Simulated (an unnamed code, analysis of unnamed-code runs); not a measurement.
# V_B (0) in a 54-atom cell of BP (F-43m)

Wanted: the geometry of V_B at charge 0 in BP (F-43m), and the states that it brings. We take a cell of 54 host atoms with 1 B taken out.

Calculated with the unnamed code; plane-wave PAW DFT, PBE; relaxation and single points of a defect supercell.

## 1. The starting structure

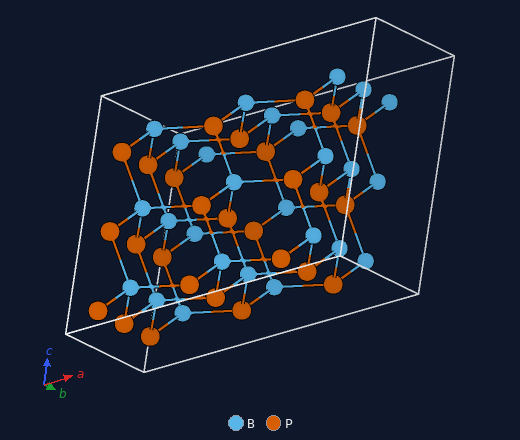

Start, viewed slightly off an axis; boron blue, phosphorus orange.

The cell holds 53 atoms: 26 B and 27 P. Its edges and angles: a = 9.648 Å, b = 9.648 Å, c = 9.648 Å, α = 60.0°, β = 60.0°, γ = 60.0°. It derives from BP (space group F-43m). Nearest the centre at fractional (0.667, 0.333, 0.667): P22 at 1.97 Å, P40 at 1.97 Å, P24 at 1.97 Å, P28 at 1.97 Å, B9 at 3.22 Å, B5 at 3.22 Å, B37 at 3.22 Å, B25 at 3.22 Å.

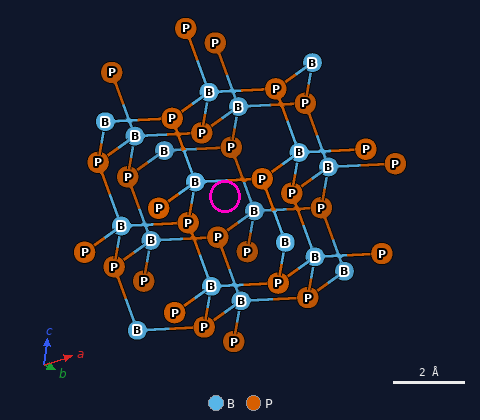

The atoms within 5 Å of the centre. A ring marks the centre wherever it is empty.

Screening for the image-charge correction: ε∞ = 9.31, ε0 = 9.42, computed on the host (DFPT, PBEsol, on the r2SCAN cell), and a cell off the functional's own equilibrium shifts the ionic part.

The cell's shortest repeat is 9.6 Å.

The run is spin-polarised, with the moment locked to 3 μB.

## 2. Relaxation, PBE

Each atom starts 0.05 Å or so off its site in a random direction: a symmetric start keeps its symmetry, and would miss off-centre moves and Jahn–Teller distortions. Forces are taken at the zone centre alone. The moment is locked at 3 μB to get this spin state; other moments, where tried, are runs of their own.

q0_M3.relax_smeared/input.yaml reads:

```yaml
crystal:
  lattice:
    - [0.0, 6.82214757, 6.82214757]
    - [6.82214757, 0.0, 6.82214757]
    - [6.82214757, 6.82214757, 0.0]
  atoms:
    - { symbol: B, position: [0.0, 0.0, 0.0] }
    - { symbol: P, position: [0.25, 0.25, 0.25] }
    - { symbol: B, position: [0.0, 0.0, 0.33333333] }
    - { symbol: P, position: [0.25, 0.25, 0.58333333] }
    - { symbol: B, position: [0.0, 0.0, 0.66666667] }
    - { symbol: P, position: [0.25, 0.25, 0.91666667] }
    - { symbol: B, position: [0.0, 0.33333333, 0.0] }
    - { symbol: P, position: [0.25, 0.58333333, 0.25] }
    - { symbol: B, position: [0.0, 0.33333333, 0.33333333] }
    - { symbol: P, position: [0.25, 0.58333333, 0.58333333] }
    - { symbol: B, position: [0.0, 0.33333333, 0.66666667] }
    - { symbol: P, position: [0.25, 0.58333333, 0.91666667] }
    - { symbol: B, position: [0.0, 0.66666667, 0.0] }
    - { symbol: P, position: [0.25, 0.91666667, 0.25] }
    - { symbol: B, position: [0.0, 0.66666667, 0.33333333] }
    - { symbol: P, position: [0.25, 0.91666667, 0.58333333] }
    - { symbol: B, position: [0.0, 0.66666667, 0.66666667] }
    - { symbol: P, position: [0.25, 0.91666667, 0.91666667] }
    - { symbol: B, position: [0.33333333, 0.0, 0.0] }
    - { symbol: P, position: [0.58333333, 0.25, 0.25] }
    - { symbol: B, position: [0.33333333, 0.0, 0.33333333] }
    - { symbol: P, position: [0.58333333, 0.25, 0.58333333] }
    - { symbol: B, position: [0.33333333, 0.0, 0.66666667] }
    - { symbol: P, position: [0.58333333, 0.25, 0.91666667] }
    - { symbol: B, position: [0.33333333, 0.33333333, 0.0] }
    - { symbol: P, position: [0.58333333, 0.58333333, 0.25] }
    - { symbol: B, position: [0.33333333, 0.33333333, 0.33333333] }
    - { symbol: P, position: [0.58333333, 0.58333333, 0.58333333] }
    - { symbol: B, position: [0.33333333, 0.33333333, 0.66666667] }
    - { symbol: P, position: [0.58333333, 0.58333333, 0.91666667] }
    - { symbol: B, position: [0.33333333, 0.66666667, 0.0] }
    - { symbol: P, position: [0.58333333, 0.91666667, 0.25] }
    - { symbol: B, position: [0.33333333, 0.66666667, 0.33333333] }
    - { symbol: P, position: [0.58333333, 0.91666667, 0.58333333] }
    - { symbol: B, position: [0.33333333, 0.66666667, 0.66666667] }
    - { symbol: P, position: [0.58333333, 0.91666667, 0.91666667] }
    - { symbol: B, position: [0.66666667, 0.0, 0.0] }
    - { symbol: P, position: [0.91666667, 0.25, 0.25] }
    - { symbol: B, position: [0.66666667, 0.0, 0.33333333] }
    - { symbol: P, position: [0.91666667, 0.25, 0.58333333] }
    - { symbol: B, position: [0.66666667, 0.0, 0.66666667] }
    - { symbol: P, position: [0.91666667, 0.25, 0.91666667] }
    - { symbol: B, position: [0.66666667, 0.33333333, 0.0] }
    - { symbol: P, position: [0.91666667, 0.58333333, 0.25] }
    - { symbol: B, position: [0.66666667, 0.33333333, 0.33333333] }
    - { symbol: P, position: [0.91666667, 0.58333333, 0.58333333] }
    - { symbol: P, position: [0.91666667, 0.58333333, 0.91666667] }
    - { symbol: B, position: [0.66666667, 0.66666667, 0.0] }
    - { symbol: P, position: [0.91666667, 0.91666667, 0.25] }
    - { symbol: B, position: [0.66666667, 0.66666667, 0.33333333] }
    - { symbol: P, position: [0.91666667, 0.91666667, 0.58333333] }
    - { symbol: B, position: [0.66666667, 0.66666667, 0.66666667] }
    - { symbol: P, position: [0.91666667, 0.91666667, 0.91666667] }
  host:
    repeats: [3, 3, 3]
    atoms:
      - { symbol: B, position: [0.0, 0.0, 0.0] }
      - { symbol: P, position: [0.75, 0.75, 0.75] }
basis:
  ecutwfc: 420
  xc_grid: 2
hamiltonian:
  xc: pbe
  pseudopotentials: { kind: paw, paw: { folder: soft_1 } }
kpoints:
  mp_grid: { grid: [1, 1, 1] }
magnetization:
  spin_polarized: true
  initial_magnetization: 3
  spin_locking: { lock_magnetization: hard }
scf:
  occupations: { method: fermi_dirac, width: 0.01 }
  max_iter: 100
output:
  forces: true
  charged_corrections:
    epsilon: 9.31
    static_epsilon: 9.42
    defect_position: [0.666667, 0.333333, 0.666667]
relax:
  f_tol: 0.01
  max_steps: 80
  random_displacement: { amplitude: 0.05, seed: 2557 }
checkpoint:
  write: "../q0_M3.relax_smeared.run"
  compress: false
  write_wavefunctions: true
  write_every: 100000
```

Command:

```bash
> dft run input.yaml --threads 4 --pin off --max-ram 7536MiB --backend cpu --events-out ev --progress --plain --runs-dir out
```

Numbers of over 12 decimals in the logs are rounded to 6 here.

The program printed:

```text
[... repeated set-up lines and file paths are left out, and long positions are rounded to six places ...]
Engine: dft, aarch64-unknown-linux-gnu
Pseudopotentials: kind: paw
Pseudopotential: B, paw, valence charge 3, recommended cutoff 420 eV (normal), soft_1/B.paw
Pseudopotential: P, paw, valence charge 5, recommended cutoff 420 eV (normal), soft_1/P.paw
Functional definition: PBE
  parameter kappa = 0.804
  parameter beta = 0.066725
  exchange = pbe_x(kappa = kappa, mu = beta*pi^2/3)
  correlation = pbe_c(beta = beta)
Crystal: 53 atoms, lattice volume = 635.029 Å³
Basis set: ecut = 420 eV, 12339 PW (Γ), exchange–correlation on 144×144×144 points (8 copies of the dense FFT grid, shifted against one another)
Bands: 161, of which v1, the nominal top of the filled ones, is band 107 counted from 1 (106 counted from 0)
Symmetry: 1 space group operations
k-points: 1
Non-local potential: B, projectors of the file, l = 0: 2, l = 1: 2, l = 2: 1
Non-local potential: P, projectors of the file, l = 0: 2, l = 1: 2, l = 2: 1
PAW form: soft (Blöchl's): semilocal exchange-correlation on the pseudo side does not see the compensation charge
PAW one-centre angular grid: B, 110 points (default); XC on 64 Gauss nodes
PAW one-centre angular grid: P, 110 points (default); XC on 64 Gauss nodes
Initial density: superposition of atomic densities (chi_scale 0.1, normalization cell)
Starting moments: Σ|m| = 3 μB on 53 of 53 sites
Initial wavefunctions: pseudopotential atomic-orbital guess
Functional: x = pbe(κ = 0.804, μ = 0.219515), c = pbe(β = 0.066725)
SCF iter   1: F=—  HF=-24479.161124 eV  |F-HF|=—  |Δ(HF+E_count)|=         —  Δρ=4.75e-2 (↑4.64e-2 ↓4.75e-2)  dr2=6.40e1  dr2_m=2.21e-1  M=3.000 μB ∫|m|=3.002 μB  β_m=0.30  ethr=3.10e-3  ⟨swp⟩=8.0  Hψ=1632  notcnv=0  defer=6
preconditioner: auto → Resta (q_TF=auto, 2.274 Å⁻¹)  ε∞=5.4  [insulator: Δε(μ)=0.544 eV  Ē_g=10.270 eV  σ=0.010 eV  W_gap=1.00  n_scr=136 (ndim 8)  ℏωp=21.5 eV  f_vac=0.000  D(μ)=0.00/eV (n_scr^D=0)  ε∞_Penn≈5.4]
spin=Collinear: Resta preconditioning applied to the charge; magnetization (m = ρ↑ − ρ↓) channel mixes plain (no charge-response kernel on spin).
SCF iter   2: F=—  HF=-24467.416840 eV  |F-HF|=—  |Δ(HF+E_count)|=    1.17e1  Δρ=3.14e-2 (↑3.12e-2 ↓3.14e-2)  dr2=2.64e1  dr2_m=1.23e-1  M=3.000 μB ∫|m|=3.005 μB  β_m=0.56  ethr=3.10e-3  ⟨swp⟩=2.0  Hψ=546  notcnv=0  defer=94
SCF iter   3: F=—  HF=-24459.632256 eV  |F-HF|=—  |Δ(HF+E_count)|=    7.78e0  Δρ=6.36e-3 (↑6.36e-3 ↓6.16e-3)  dr2=1.07e0  dr2_m=4.00e-3  M=3.000 μB ∫|m|=3.066 μB  β_m=0.72  ethr=3.10e-3  ⟨swp⟩=3.0  Hψ=460  notcnv=0  defer=94
SCF iter   4: F=—  HF=-24459.540332 eV  |F-HF|=—  |Δ(HF+E_count)|=   9.19e-2  Δρ=1.25e-3 (↑1.25e-3 ↓1.23e-3)  dr2=4.78e-2  dr2_m=8.36e-5  M=3.000 μB ∫|m|=3.108 μB  β_m=0.79  ethr=5.01e-4  ⟨swp⟩=3.0  Hψ=600  notcnv=0  defer=94
SCF iter   5: F=—  HF=-24459.571013 eV  |F-HF|=—  |Δ(HF+E_count)|=   3.07e-2  Δρ=4.62e-4 (↑4.62e-4 ↓4.58e-4)  dr2=4.28e-3  dr2_m=1.19e-5  M=3.000 μB ∫|m|=3.118 μB  β_m=0.90  ethr=2.25e-5  ⟨swp⟩=3.0  Hψ=402  notcnv=0  defer=94
SCF iter   6: F=—  HF=-24459.577918 eV  |F-HF|=—  |Δ(HF+E_count)|=   6.90e-3  Δρ=7.93e-5 (↑7.93e-5 ↓7.42e-5)  dr2=1.14e-4  dr2_m=1.43e-6  M=3.000 μB ∫|m|=3.122 μB  β_m=0.92  ethr=2.01e-6  ⟨swp⟩=2.0  Hψ=456  notcnv=0  defer=94
SCF iter   7: F=—  HF=-24459.578427 eV  |F-HF|=—  |Δ(HF+E_count)|=   5.10e-4  Δρ=1.68e-5 (↑1.68e-5 ↓1.64e-5)  dr2=8.42e-6  dr2_m=1.34e-7  M=3.000 μB ∫|m|=3.122 μB  β_m=0.90  ethr=5.37e-8  ⟨swp⟩=2.0  Hψ=441  notcnv=0  defer=94
SCF iter   8: F=-24459.578432 eV  HF=-24459.578432 eV  |F-HF|=4.71e-7  |Δ(HF+E_count)|=   4.45e-6  Δρ=4.26e-6 (↑4.26e-6 ↓3.93e-6)  dr2=4.13e-7  dr2_m=1.46e-8  M=3.000 μB ∫|m|=3.121 μB  ethr=1.17e-9  ⟨swp⟩=4.5  Hψ=884  notcnv=0
SCF 1 converged in 8 iterations: F = -24459.578432 eV  dr2 = 4.13e-7
  greatest PAW one-centre occupation: 0.788 electrons in one spin orbital (limit 2), on the P atom at site 23 (counted from 0), in its partial waves of l = 0
relax step   1: F+E_penalty+E_count = -24459.57843208 eV  Δ(F+E_penalty+E_count) = +0.000e0 eV  max|allowed force component| = 1.551e0 eV/Å  Δτ_max = 0.0000 Å  (8 SCF iters, dr2 threshold 2.50e-6 eV, accepted)
[... the SCF cycles and remarks between the steps are left out from here to the last step ...]
relax step   2: F+E_penalty+E_count = -24460.92579124 eV  Δ(F+E_penalty+E_count) = -1.347e0 eV  max|allowed force component| = 9.418e-1 eV/Å  Δτ_max = 0.1703 Å  (6 SCF iters, dr2 threshold 1.00e-4 eV, accepted)
relax step   3: F+E_penalty+E_count = -24461.27311084 eV  Δ(F+E_penalty+E_count) = -3.473e-1 eV  max|allowed force component| = 6.590e-2 eV/Å  Δτ_max = 0.0659 Å  (6 SCF iters, dr2 threshold 5.54e-5 eV, accepted)
relax step   4: F+E_penalty+E_count = -24461.27601942 eV  Δ(F+E_penalty+E_count) = -2.909e-3 eV  max|allowed force component| = 1.007e-2 eV/Å  Δτ_max = 0.0218 Å  (6 SCF iters, dr2 threshold 2.71e-7 eV, accepted)
SCF iter   1: F=—  HF=-24461.275686 eV  |F-HF|=—  |Δ(HF+E_count)|=         —  Δρ=5.19e-5 (↑5.19e-5 ↓4.31e-5)  dr2=5.51e-5  dr2_m=4.20e-6  M=3.000 μB ∫|m|=3.118 μB  β_m=0.30  ethr=3.30e-7  ⟨swp⟩=4.5  Hψ=759  notcnv=0  defer=94
SCF iter   2: F=—  HF=-24461.276076 eV  |F-HF|=—  |Δ(HF+E_count)|=   3.90e-4  Δρ=3.68e-5 (↑3.68e-5 ↓3.03e-5)  dr2=2.13e-5  dr2_m=2.32e-6  M=3.000 μB ∫|m|=3.118 μB  β_m=0.58  ethr=2.59e-8  ⟨swp⟩=1.5  Hψ=373  notcnv=0  defer=94
SCF iter   3: F=—  HF=-24461.276078 eV  |F-HF|=—  |Δ(HF+E_count)|=   2.27e-6  Δρ=7.78e-6 (↑7.78e-6 ↓6.46e-6)  dr2=4.04e-7  dr2_m=1.66e-7  M=3.000 μB ∫|m|=3.118 μB  β_m=0.73  ethr=9.99e-9  ⟨swp⟩=2.0  Hψ=405  notcnv=0  defer=94
iter 4 did not close the SCF: its close was put off for a magnetic moment that had not settled (scf_convergence_deferred on its scf_iter line)
SCF iter   4: F=-24461.276079 eV  HF=-24461.276079 eV  |F-HF|=4.16e-8  |Δ(HF+E_count)|=   6.15e-7  Δρ=2.28e-6 (↑2.28e-6 ↓1.68e-6)  dr2=2.85e-8  dr2_m=1.65e-8  M=3.000 μB ∫|m|=3.118 μB  β_m=0.86  ethr=4.69e-11  ⟨swp⟩=5.5  Hψ=1003  notcnv=0
SCF iter   5: F=-24461.276079 eV  HF=-24461.276079 eV  |F-HF|=6.08e-10  |Δ(HF+E_count)|=   6.05e-8  Δρ=4.68e-7 (↑4.68e-7 ↓4.01e-7)  dr2=2.87e-9  dr2_m=6.43e-10  M=3.000 μB ∫|m|=3.118 μB  ethr=1.34e-11  ⟨swp⟩=2.0  Hψ=914  notcnv=0
SCF 5 converged in 5 iterations: F = -24461.276079 eV  dr2 = 2.87e-9
relax step   5: F+E_penalty+E_count = -24461.27607915 eV  Δ(F+E_penalty+E_count) = -5.973e-5 eV  max|allowed force component| = 5.729e-4 eV/Å  Δτ_max = 0.0030 Å  (5 SCF iters, accepted)
NSCF: frozen V_eff on 1 k-points
the band table was solved once a step of the walk had ended and its energy, with any forces and stress, was formed, with the checks that follow a solve (1886 applications of the Hamiltonian). They found nothing against the state; [...]
SCF converged after 5 iterations
Magnetization: 3.0000 μB (108.0000 up, 105.0000 down)
Absolute magnetization: 3.1220 μB (∫|ρ↑−ρ↓|, with the PAW one-centre terms)
Spin contamination: 0.0127 ħ² per cell (⟨S²⟩ above its minimum at these occupations)
Per-site moments (μB) at R_I (Å): [(-0.000902988, 0.810526), (0.029380, 0.810458), (-0.000902783, 0.810527), [... 50 left out ...]
Free energy (F): -24461.276079 eV
Harris-Foulkes:  -24461.276079 eV  (|F-HF|=6.08e-10)
Internal energy: -24461.276079 eV  (E = F + TS)
E sigma→0 (E₀):  -24461.276079 eV
Fermi energy:    9.890176 (↑ 10.046246, ↓ 9.392254) eV
--- Per-component energies (eV) ---
  E_band       = 568.117351
  E_kinetic    = 3250.028875
  E_local      = -1854.692682  (includes V_loc(G=0)·N_el)
  E_nonlocal   = 1058.173924
  E_hartree    = 539.598904
  E_xc         = -2851.863846
  E_vxc        = -2690.784031  (∫ρ·V_xc dr)
  E_paw        = -17102.434204  (= ΣΔE_a)
  E_vpaw       = -273.806828  (= ΣTr[D̂ρ^β])
  E_aug_tail   = 0.000159  (compensation charges beyond the density's cutoff)
  E_ewald      = -7500.087209
  E_smearing   = -0.000000  (= −TS)
  E_closure    = -0.000000  (closes the sum)
  Σ components = -24461.276079   (vs F -24461.276079, Δ=0.00e0)
--- Forces (eV/Å), atoms counted from 1 ---
  atom   1  B     -0.00001113     0.00018165    -0.00005578
  atom   2  P      0.00020971     0.00001340     0.00004506
  [... 2 atoms left out ...]
  atom   5  B     -0.00027282     0.00024068     0.00005938
  [... 5 atoms left out ...]
  atom  11  B      0.00020492     0.00015430     0.00020753
  [... 10 atoms left out ...]
  atom  22  P      0.00005837    -0.00023788    -0.00049730
  [... 1 atom left out ...]
  atom  24  P      0.00020980     0.00017233    -0.00057275
  atom  25  B     -0.00004947     0.00000859     0.00014158
  [... 2 atoms left out ...]
  atom  28  P      0.00019516    -0.00012426    -0.00016518
  [... 8 atoms left out ...]
  atom  37  B      0.00001966    -0.00024727     0.00038587
  [... 2 atoms left out ...]
  atom  40  P      0.00002119    -0.00008923    -0.00051743
  [... 2 atoms left out ...]
  atom  43  B     -0.00014310    -0.00022189     0.00025018
  [... 8 atoms left out ...]
  atom  52  B      0.00005996     0.00010420     0.00005631
  [... 1 atom left out ...]
  max |Σ_I F_I| component: 6.69e-6 eV/Å
--- Band table (eV) ---
  k-point 0 ↑: bands = ["-6.3820", "-4.5835", "-4.5835", "-4.5834", [... 153 left out ...] "14.6853", "14.6853", "16.7901", "17.0706"]
  k-point 0 ↓: bands = ["-6.3249", "-4.5042", "-4.5042", "-4.5042", [... 153 left out ...] "14.8554", "14.8554", "16.8699", "17.1718"]
--- Relaxed structure (5 steps of the walk, 5 accepted, 0 SCFs on fresh bases) ---
  F+E_penalty+E_count = -24461.27607915 eV   max|allowed force component| = 5.729e-4 eV/Å
  atoms:
    - { symbol: B, position: [4.639211756439665e-5, 0.000170, 0.000148] }
    - { symbol: P, position: [0.249844, 0.250374, 0.249937] }
    [... 2 atoms left out ...]
    - { symbol: B, position: [0.000432, -0.001363, 0.667347] }
    [... 5 atoms left out ...]
    - { symbol: B, position: [0.000436, 0.334118, 0.667348] }
    [... 10 atoms left out ...]
    - { symbol: P, position: [0.575886, 0.242746, 0.575971] }
    [... 1 atom left out ...]
    - { symbol: P, position: [0.575886, 0.242750, 0.939150] }
    - { symbol: B, position: [0.331772, 0.334116, 0.000529] }
    [... 2 atoms left out ...]
    - { symbol: P, position: [0.575882, 0.605940, 0.575969] }
    [... 8 atoms left out ...]
    - { symbol: B, position: [0.667249, -0.001366, 0.000532] }
    [... 2 atoms left out ...]
    - { symbol: P, position: [0.939090, 0.242743, 0.575965] }
    [... 2 atoms left out ...]
    - { symbol: B, position: [0.667250, 0.334117, 0.000533] }
    [... 8 atoms left out ...]
    - { symbol: B, position: [0.667251, 0.667300, 0.667348] }
    [... 1 atom left out ...]
```

The job ended after 44 s (4 threads of Arm Neoverse N1, shared host; peak memory 0.99 GiB; 2.9 min of CPU time).

Relaxation path:

| step | energy less that of the first step (eV) | largest force component (eV/Å) |
| --- | --- | --- |
| 1 | 0.0000 | 1.5507 |
| 2 | -1.3474 | 0.9418 |
| 3 | -1.6947 | 0.0659 |
| 4 | -1.6976 | 0.0101 |
| 5 | -1.6976 | 0.0006 |

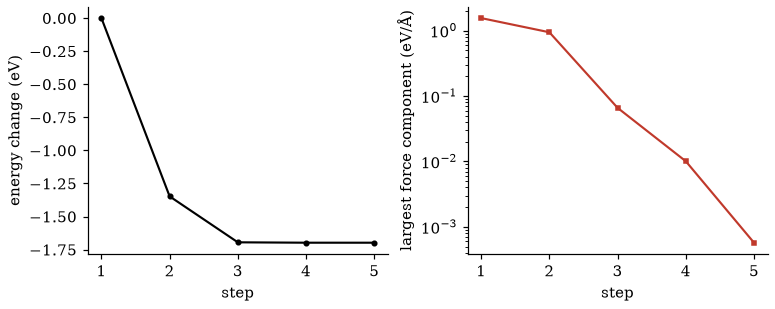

Energy and largest force along the relaxation.

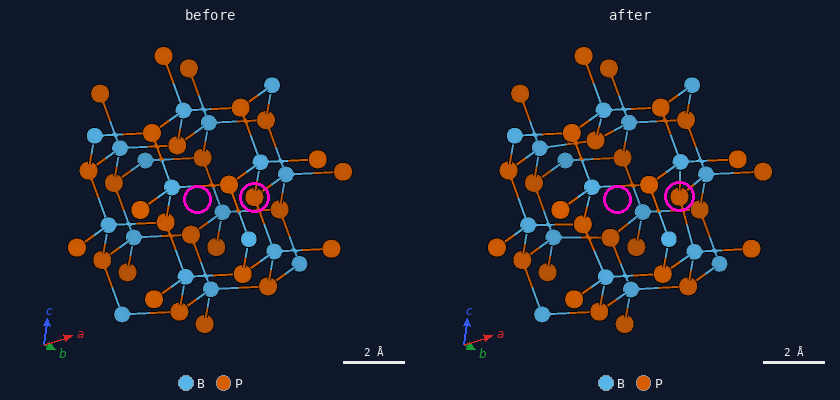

Before and after: the atoms that start within 5 Å of the centre. P40, which moves most, is ringed if it is among them. A ring with no atom in it marks the empty centre.

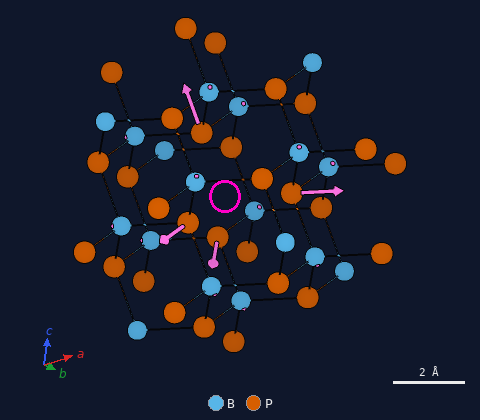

Displacements in the relaxation from the typed sites near the centre, exaggerated, the mean shift taken out; the longest in the cell stands for 0.18 Å. A ring marks the centre wherever it is empty.

The atoms that moved most (Å, from the sites as typed, ahead of the random displacement, the mean shift of all atoms taken out):

| atom | dx | dy | dz | length |
| --- | --- | --- | --- | --- |
| P40 | -0.102 | 0.102 | 0.102 | 0.177 |
| P28 | 0.102 | -0.102 | 0.102 | 0.176 |
| P22 | -0.102 | -0.102 | -0.102 | 0.176 |
| P24 | 0.102 | 0.102 | -0.102 | 0.176 |
| B45 | -0.007 | -0.007 | 0.008 | 0.012 |
| B50 | -0.008 | -0.007 | 0.007 | 0.012 |
| B11 | 0.008 | 0.007 | 0.007 | 0.012 |
| B9 | -0.007 | -0.008 | 0.007 | 0.012 |

The largest force component ends at 0.0006 eV/Å, within the tolerance of 0.01 eV/Å. The energy fell by 1.70 eV, counted from the randomly displaced start.

The atoms nearest to the centre after the run:

| atom | distance (Å) |
| --- | --- |
| P22 | 2.143 |
| P40 | 2.146 |
| P24 | 2.147 |
| P28 | 2.147 |
| B41 | 3.223 |
| B45 | 3.224 |
| B29 | 3.224 |
| B5 | 3.225 |
| B37 | 3.225 |
| B9 | 3.225 |
| B25 | 3.226 |
| B50 | 3.226 |
| B35 | 3.227 |
| B11 | 3.227 |
| B43 | 3.228 |
| B52 | 3.228 |

(Continued in part 2 of 2.)

[Logs are printed without paths, hosts, clocks, repeated set-up lines and the standing remarks that a program may print on its own settings, such as how far it seeks lower states.]

[Hosts, paths, dates, database ids (printed as entryN), source tags and the programs' standing remarks are cut or masked in the printed files.]

[A defect's name tells the site on which it was built; relaxed atoms can leave that site.]

[For some hosts the program warned that the k-mesh of the response run may be too coarse for force constants and the static dielectric constant; such warnings are not shown here.]
